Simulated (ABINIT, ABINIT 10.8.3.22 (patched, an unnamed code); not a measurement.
**BeTe (F-43m): bands and cutoff in G0W0 with ABINIT**

Aim: raise bands and screening cutoff together for BeTe (F-43m) and follow gap and time.

Program: ABINIT 10.8.3.22 (patched build). Level of theory: LDA and many-body steps on it, plane waves. Results are calculated unless marked as measured.

The database entry behind the starting cell differs from later determinations by our own check (an axis about 1.5 % short against later determinations), so it need not match the best structure at ambient conditions.

## (1) Starting point

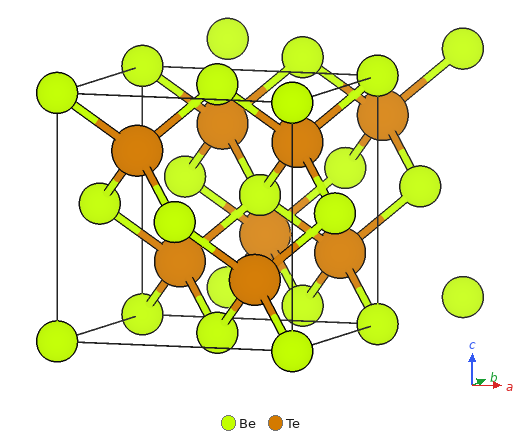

The starting structure, seen slightly off an axis (beryllium green, tellurium orange). 1×2×1 cells are drawn. This picture shows the conventional cell, with its axes. Bonds to atoms that aren't drawn are left out. Some periodic images of atoms are drawn too.

As a file:

```cif
data_structure
_symmetry_space_group_name_H-M 'F-43m'
_symmetry_Int_Tables_number 216
_cell_length_a 5.5400
_cell_length_b 5.5400
_cell_length_c 5.5400
_cell_angle_alpha 90.000
_cell_angle_beta 90.000
_cell_angle_gamma 90.000
_cell_volume 170.03
loop_
_atom_site_label
_atom_site_type_symbol
_atom_site_symmetry_multiplicity
_atom_site_Wyckoff_symbol
_atom_site_fract_x
_atom_site_fract_y
_atom_site_fract_z
_atom_site_occupancy
Be1 Be 4 a 0.00000 0.00000 0.00000 1
Te1 Te 4 d 0.25000 0.25000 0.75000 1
```

The cell and positions come from the Crystallography Open Database and are kept as given unless a step says otherwise. Spin-orbit coupling is left out unless a step names it.

## (2) Empty states on the mesh, 4×4×4 mesh, 85 bands

This step: ABINIT 10.8.3.22 (patched build); DFT, LDA, plane waves, norm-conserving pseudopotentials.

The sums over transitions need many empty states on a uniform mesh; this step solves for them.

Contents of run.abi:

```
acell 3*1.0 Angstrom
rprim 
  0.000000000000 2.770000000000 2.770000000000
  2.770000000000 0.000000000000 2.770000000000
  2.770000000000 2.770000000000 -0.000000000000
ntypat 2
znucl 4 52
natom 2
typat 1 2
xred 
  0.000000000000 0.000000000000 0.000000000000
  0.250000000000 0.250000000000 0.250000000000
pp_dirpath "pseudos"
pseudos "Be.upf, Te.upf"
ecut 38
ngkpt 4 4 4
nshiftk 1
shiftk 0 0 0
kptopt 1
chksymbreak 0
iscf -2
irdden 1
istwfk *1
nband 85
nbdbuf 6
tolwfr 1e-09
nstep 60
prtvol 0
indata_prefix "in"
outdata_prefix "out"
tmpdata_prefix "tmp"
```

Launch:

```
> abinit run.abi > log
```

Numbers of over 12 decimals in the logs are rounded to 6 here.

What it wrote:

```text
.Version 10.8.3.22 of ABINIT. v10.8.2 released Aug 2026.

 Symmetries : space group F-4 3 m (#216); Bravais cF (face-center cubic)
[... echo of the input left out ...]
== DATASET  1 ==================================================================
-   mpi_nproc: 1, omp_nthreads: -1 (-1 if OMP is not activated)

--- !DatasetInfo
iteration_state: {dtset: 1, }
dimensions: {natom: 2, nkpt: 8, mband: 85, nsppol: 1, nspinor: 1, nspden: 1, mpw: 3250, }
cutoff_energies: {ecut:  38.0, pawecutdg:  -1.0, }
[...]
2.26744    2.58686    2.58686    2.58686    2.67384    2.67384    2.68820    2.68820
   2.68820    2.71728    2.82200    2.82200    2.82200    2.97222    3.00948    3.00948
   3.00948    3.05354    3.05354    3.06437    3.17384
 prteigrs : prtvol=0 or 1, do not print more k-points.

== END DATASET(S) ==============================================================
================================================================================

 -outvars: echo values of variables after computation  --------
            nband          85
             nkpt           8
          spgroup         216
 [... the other variables as echoed above ...]

 Calculation completed.
```

The job ended after 50 s (1 MPI rank of Arm Neoverse V2, shared host; peak memory 0.09 GiB).

This step gave:

```
gap                                                           : 1.775 eV
k of the valence top                                          : 0, 0, 0
k of the conduction bottom                                    : 0.5, 0.5, 0
least direct gap                                              : 3.600 eV
k points computed                                             : 8
lowest point of the top converged band, above the valence top : 70.0731 eV
```

On this mesh the gap is 1.775 eV.

The density comes from a self-consistent run that is not shown.

## (3) Screening, 4×4×4 mesh, 18 bands, screening to 62.6 eV

The RPA dielectric matrix is built and inverted for each q.

This step: RPA screening on LDA, plane waves, norm-conserving pseudopotentials.

Changes to run.abi since step 2:

```diff
@@ -20,10 +20,11 @@
 chksymbreak 0
-iscf -2
-irdden 1
 istwfk *1
-nband 85
-nbdbuf 6
-tolwfr 1e-09
-nstep 60
-prtvol 0
+occopt 1
+irdwfk 1
+optdriver 3
+nband 18
+ecuteps 2.3
+inclvkb 2
+awtr 1
+symchi 1
 indata_prefix "in"
```

Launch:

```
> abinit run.abi > log
```

What it wrote:

```text
.Version 10.8.3.22 of ABINIT. v10.8.2 released Aug 2026.

 Symmetries : space group F-4 3 m (#216); Bravais cF (face-center cubic)
[... echo of the input left out ...]
== DATASET  1 ==================================================================
-   mpi_nproc: 1, omp_nthreads: -1 (-1 if OMP is not activated)

--- !DatasetInfo
iteration_state: {dtset: 1, }
dimensions: {natom: 2, nkpt: 8, mband: 18, nsppol: 1, nspinor: 1, nspden: 1, mpw: 3250, }
cutoff_energies: {ecut:  38.0, pawecutdg:  -1.0, }
electrons: {nelect:   2.00000000E+01, charge:   0.00000000E+00, occopt:   1.00000000E+00, tsmear:   1.00000000E-02, }

 SCREENING: Calculation of the susceptibility and dielectric matrices

 Based on a program developped by R.W. Godby, V. Olevano, G. Onida, and L. Reining.
 Incorporated in ABINIT by V. Olevano, G.-M. Rignanese, and M. Torrent.
.Using double precision arithmetic ; gwpc =  8

[... cell and pseudopotentials left out ...]
--------------------------------------------------------------------------------

 ==== K-mesh for the wavefunctions ====
 Number of points in the irreducible wedge :     8
[... list of points left out ...]
 Together with 24 symmetry operations and time-reversal symmetry
 yields    64 points in the full Brillouin Zone.

 ==== Q-mesh for the screening function ====
 Number of points in the irreducible wedge :     8
[... list of points left out ...]
 Together with 24 symmetry operations and time-reversal symmetry
 yields    64 points in the full Brillouin Zone.

 setmesh: FFT mesh size selected  =    25x   25x   25
          total number of points  =        15625

 vcoul_init : cutoff-mode = AUXILIARY_FUNCTION
 q-points for optical limit:   1
     1)      0.000010    0.000020    0.000030

- screening: taking advantage of time-reversal symmetry
- Maximum band index for partially occupied states nbvw = 10
- Remaining bands to be divided among processors   nbcw = 8
- Number of bands treated by each node ~8

 Number of electrons calculated from density =   20.0000; Expected =   20.0000
 average of density, n =  0.069721
 r_s =    1.5072
 omega_plasma =   25.4705 [eV]

 calculating chi0 at frequencies [eV] :
  1    0.000000E+00    0.000000E+00
  2    0.000000E+00    2.547051E+01

--------------------------------------------------------------------------------
  q-point number  1        q = ( 0.000000, 0.000000, 0.000000) [r.l.u.]
--------------------------------------------------------------------------------
[... chi0 elements left out ...]
 For q-point:  0.000010 0.000020 0.000030
  dielectric constant =   9.1875
  dielectric constant without local fields =  10.4683

  Average fulfillment of the sum rule on Im[epsilon] for q-point    1 :     13.68  [%]
[... wings left out ...]
  q-point number  2        q = ( 0.250000, 0.000000, 0.000000) [r.l.u.]
--------------------------------------------------------------------------------
[... chi0 elements left out ...]
  Average fulfillment of the sum rule on Im[epsilon] for q-point    2 :     37.50  [%]

 [... 6 further q-points ...]
```

The job ended after 4.2 s (1 MPI rank; peak memory 0.18 GiB).

Numbers from this step:

```
ε∞ with local fields, on this mesh, along the program's q direction : 9.188
the same without local fields                                       : 10.47
plasma frequency                                                    : 25.47 eV
plane waves in the screening matrix                                 : 59
```

Local fields lower ε∞ by 12 %. On a Γ-centred mesh this coarse the value itself is usually too large, while a short band sum pulls it down.

## (4) 18 bands, 62.6 eV

The self-energy is evaluated for the states that the input lists, and the levels follow from it, in one-shot runs by the linearised quasiparticle equation.

This step: G0W0 on LDA, plane waves, norm-conserving pseudopotentials.

Changes to run.abi since step 3:

```diff
@@ -23,8 +23,17 @@
 irdwfk 1
-optdriver 3
+optdriver 4
 nband 18
+gwcalctyp 0
+ecutsigx 38
+symsigma 1
+nkptgw 2
+kptgw 
+  0.0000000000 0.0000000000 0.0000000000
+  0.5000000000 0.5000000000 0.0000000000
+bdgw 
+  8 13
+  9 12
 ecuteps 2.3
-inclvkb 2
-awtr 1
-symchi 1
+irdscr 1
+ppmodel 1
 indata_prefix "in"
```

Launch:

```
> abinit run.abi > log
```

What it wrote:

```text
.Version 10.8.3.22 of ABINIT. v10.8.2 released Aug 2026.

 Symmetries : space group F-4 3 m (#216); Bravais cF (face-center cubic)
[... echo of the input left out ...]
== DATASET  1 ==================================================================
-   mpi_nproc: 1, omp_nthreads: -1 (-1 if OMP is not activated)

--- !DatasetInfo
iteration_state: {dtset: 1, }
dimensions: {natom: 2, nkpt: 8, mband: 18, nsppol: 1, nspinor: 1, nspden: 1, mpw: 3250, }
cutoff_energies: {ecut:  38.0, pawecutdg:  -1.0, }
electrons: {nelect:   2.00000000E+01, charge:   0.00000000E+00, occopt:   1.00000000E+00, tsmear:   1.00000000E-02, }

 SIGMA: Calculation of the GW corrections

 Based on a program developped by R.W. Godby, V. Olevano, G. Onida, and L. Reining.
 Incorporated in ABINIT by V. Olevano, G.-M. Rignanese, and M. Torrent.
.Using double precision arithmetic ; gwpc =  8

[... cell and pseudopotentials left out ...]
--------------------------------------------------------------------------------

 ==== K-mesh for the wavefunctions ====
 Number of points in the irreducible wedge :     8
[... list of points left out ...]
 Together with 24 symmetry operations and time-reversal symmetry
 yields    64 points in the full Brillouin Zone.

 ==== Q-mesh for screening function ====
 Number of points in the irreducible wedge :     8
[... list of points left out ...]
 Together with 24 symmetry operations and time-reversal symmetry
 yields    64 points in the full Brillouin Zone.

 vcoul_init : cutoff-mode = AUXILIARY_FUNCTION
 q-points for optical limit:   1
     1)      0.000010    0.000020    0.000030
 setmesh: FFT mesh size selected  =    45x   45x   45
          total number of points  =        91125

 Number of electrons calculated from density =   20.0000; Expected =   20.0000
 average of density, n =  0.069721
 r_s =    1.5072
 omega_plasma =   25.4705 [eV]

 === KS Band Gaps ===
  >>>> For spin  1
   Minimum direct gap =   3.6005 [eV], located at k-point      :   0.0000  0.0000  0.0000
   Fundamental gap    =   1.7748 [eV], Top of valence bands at :   0.0000  0.0000  0.0000
                                       Bottom of conduction at :   0.5000  0.5000  0.0000
 SIGMA fundamental parameters:
 PLASMON POLE MODEL  1
 number of plane-waves for SigmaX                 3143
 number of plane-waves for SigmaC and W             59
 number of plane-waves for wavefunctions          3143
 number of bands                                    18
 number of independent spin polarizations            1
 number of spinorial components                      1
 number of k-points in IBZ                           8
 number of q-points in IBZ                           8
 number of symmetry operations                      24
 number of k-points in BZ                           64
 number of q-points in BZ                           64
 number of frequencies for dSigma/dE                 9
 frequency step for dSigma/dE [eV]                0.25
 number of omega for Sigma on real axis              0
 max omega for Sigma on real axis  [eV]           0.00
 zcut for avoiding poles [eV]                     0.10

 EPSILON^-1 parameters (SCR file):
 dimension of the eps^-1 matrix on file             59
 dimension of the eps^-1 matrix used                59
 number of plane-waves for wavefunctions          3143
 number of bands                                    18
 number of q-points in IBZ                           8
 number of frequencies                               2
 number of real frequencies                          1
 number of imag frequencies                          1

 matrix elements of self-energy operator (all in [eV])

 Perturbative Calculation

--- !SelfEnergy_ee
iteration_state: {dtset: 1, }
kpoint     : [   0.000,    0.000,    0.000, ]
spin       : 1
KS_gap     :    3.600
QP_gap     :    5.396
Delta_QP_KS:    1.795
data: !SigmaeeData |
     Band     E0 <VxcDFT>   SigX SigC(E0)      Z dSigC/dE  Sig(E)    E-E0       E
        8   4.477 -12.924 -15.485   2.479   0.818  -0.223 -12.991  -0.067   4.410
        9   4.477 -12.924 -15.485   2.479   0.818  -0.223 -12.991  -0.067   4.410
       10   4.477 -12.924 -15.485   2.479   0.818  -0.223 -12.991  -0.067   4.410
       11   8.077 -10.658  -5.759  -2.773   0.813  -0.230  -8.930   1.728   9.806
       12   8.077 -10.658  -5.759  -2.773   0.813  -0.230  -8.930   1.728   9.806
       13   8.077 -10.658  -5.759  -2.773   0.813  -0.230  -8.930   1.728   9.806

--- !SelfEnergy_ee
iteration_state: {dtset: 1, }
kpoint     : [   0.500,    0.500,    0.000, ]
spin       : 1
KS_gap     :    4.592
QP_gap     :    6.112
Delta_QP_KS:    1.520
data: !SigmaeeData |
     Band     E0 <VxcDFT>   SigX SigC(E0)      Z dSigC/dE  Sig(E)    E-E0       E
        9   1.660 -11.681 -14.969   2.971   0.792  -0.262 -11.933  -0.251   1.409
       10   1.660 -11.681 -14.969   2.971   0.792  -0.262 -11.933  -0.251   1.409
       11   6.252  -9.265  -4.980  -2.748   0.825  -0.212  -7.996   1.269   7.521
       12   7.107  -9.984  -5.491  -2.740   0.820  -0.220  -8.548   1.436   8.543

== END DATASET(S) ==============================================================
================================================================================

 -outvars: echo values of variables after computation  --------
           etotal      0.0000000000E+00
            nband          18
             nkpt           8
          spgroup         216
 [... the other variables as echoed above ...]

 Calculation completed.
```

The job ended after 3.2 s (1 MPI rank; peak memory 0.22 GiB).

Numbers from this step:

```yaml
g0w0_gap_on_the_points_computed: 3.111 eV
starting_gap_on_the_mesh: 1.775 eV
k_of_the_valence_top: 0, 0, 0
k_of_the_conduction_bottom: 0.5, 0.5, 0
z_at_the_valence_top: 0.818
z_at_the_conduction_bottom: 0.825
least_direct_g0w0_gap_on_the_computed_points: 5.396 eV
```

The gap on the mesh goes from 1.77 eV to 3.11 eV, a correction of +1.34 eV.

## (5) Screening, 4×4×4 mesh, 38 bands, screening to 114.3 eV

This step: RPA screening on LDA, plane waves, norm-conserving pseudopotentials.

Changes to run.abi since step 4:

```diff
@@ -23,17 +23,8 @@
 irdwfk 1
-optdriver 4
-nband 18
-gwcalctyp 0
-ecutsigx 38
-symsigma 1
-nkptgw 2
-kptgw 
-  0.0000000000 0.0000000000 0.0000000000
-  0.5000000000 0.5000000000 0.0000000000
-bdgw 
-  8 13
-  9 12
-ecuteps 2.3
-irdscr 1
-ppmodel 1
+optdriver 3
+nband 38
+ecuteps 4.2
+inclvkb 2
+awtr 1
+symchi 1
 indata_prefix "in"
```

Launch:

```
> abinit run.abi > log
```

What it wrote:

```text
.Version 10.8.3.22 of ABINIT. v10.8.2 released Aug 2026.

 Symmetries : space group F-4 3 m (#216); Bravais cF (face-center cubic)
[... echo of the input left out ...]
== DATASET  1 ==================================================================
-   mpi_nproc: 1, omp_nthreads: -1 (-1 if OMP is not activated)

--- !DatasetInfo
iteration_state: {dtset: 1, }
dimensions: {natom: 2, nkpt: 8, mband: 38, nsppol: 1, nspinor: 1, nspden: 1, mpw: 3250, }
cutoff_energies: {ecut:  38.0, pawecutdg:  -1.0, }
electrons: {nelect:   2.00000000E+01, charge:   0.00000000E+00, occopt:   1.00000000E+00, tsmear:   1.00000000E-02, }

 SCREENING: Calculation of the susceptibility and dielectric matrices

 Based on a program developped by R.W. Godby, V. Olevano, G. Onida, and L. Reining.
 Incorporated in ABINIT by V. Olevano, G.-M. Rignanese, and M. Torrent.
.Using double precision arithmetic ; gwpc =  8

[... cell and pseudopotentials left out ...]
--------------------------------------------------------------------------------

 ==== K-mesh for the wavefunctions ====
 Number of points in the irreducible wedge :     8
[... list of points left out ...]
 Together with 24 symmetry operations and time-reversal symmetry
 yields    64 points in the full Brillouin Zone.

 ==== Q-mesh for the screening function ====
 Number of points in the irreducible wedge :     8
[... list of points left out ...]
 Together with 24 symmetry operations and time-reversal symmetry
 yields    64 points in the full Brillouin Zone.

 setmesh: FFT mesh size selected  =    27x   27x   27
          total number of points  =        19683

 vcoul_init : cutoff-mode = AUXILIARY_FUNCTION
 q-points for optical limit:   1
     1)      0.000010    0.000020    0.000030

- screening: taking advantage of time-reversal symmetry
- Maximum band index for partially occupied states nbvw = 10
- Remaining bands to be divided among processors   nbcw = 28
- Number of bands treated by each node ~28

 Number of electrons calculated from density =   20.0000; Expected =   20.0000
 average of density, n =  0.069721
 r_s =    1.5072
 omega_plasma =   25.4705 [eV]

 calculating chi0 at frequencies [eV] :
  1    0.000000E+00    0.000000E+00
  2    0.000000E+00    2.547051E+01

--------------------------------------------------------------------------------
  q-point number  1        q = ( 0.000000, 0.000000, 0.000000) [r.l.u.]
--------------------------------------------------------------------------------
[... chi0 elements left out ...]
 For q-point:  0.000010 0.000020 0.000030
  dielectric constant =   9.2587
  dielectric constant without local fields =  10.5380

  Average fulfillment of the sum rule on Im[epsilon] for q-point    1 :     43.36  [%]
[... wings left out ...]
  q-point number  2        q = ( 0.250000, 0.000000, 0.000000) [r.l.u.]
--------------------------------------------------------------------------------
[... chi0 elements left out ...]
  Average fulfillment of the sum rule on Im[epsilon] for q-point    2 :     60.95  [%]

 [... 6 further q-points ...]
```

The job ended after 14 s (1 MPI rank; peak memory 0.19 GiB).

Numbers from this step:

```yaml
eps_infinity_with_local_fields_on_this_mesh_along_the_program_s_q_direction: 9.259
the_same_without_local_fields: 10.54
plasma_frequency: 25.47 eV
plane_waves_in_the_screening_matrix: 113
```

(Part 1 of 2 ends here.)

[Paths, hosts, dates, memory and timing lines, banners, echoed tables and standing remarks are left out of the program output.]

[Logs are printed without paths, hosts, clocks, repeated set-up lines and the standing remarks that a program may print on its own settings, such as how far it seeks lower states.]

[Runs of the session that timed out or met a known fault of the program may be left out.]

[Hosts, paths, dates, database ids (printed as entryN), source tags and the programs' standing remarks are cut or masked in the printed files.]

[G0W0 gaps are taken among the corrected bands and points alone; a level outside them can change the order at an edge.]

[Where the unnamed code stands beside ABINIT at settings called matched, ABINIT's density can come from a denser mesh and the files from another edition; pairs whose starting gaps differed by over 0.03 eV were left out, so agreement reads better than it is.]
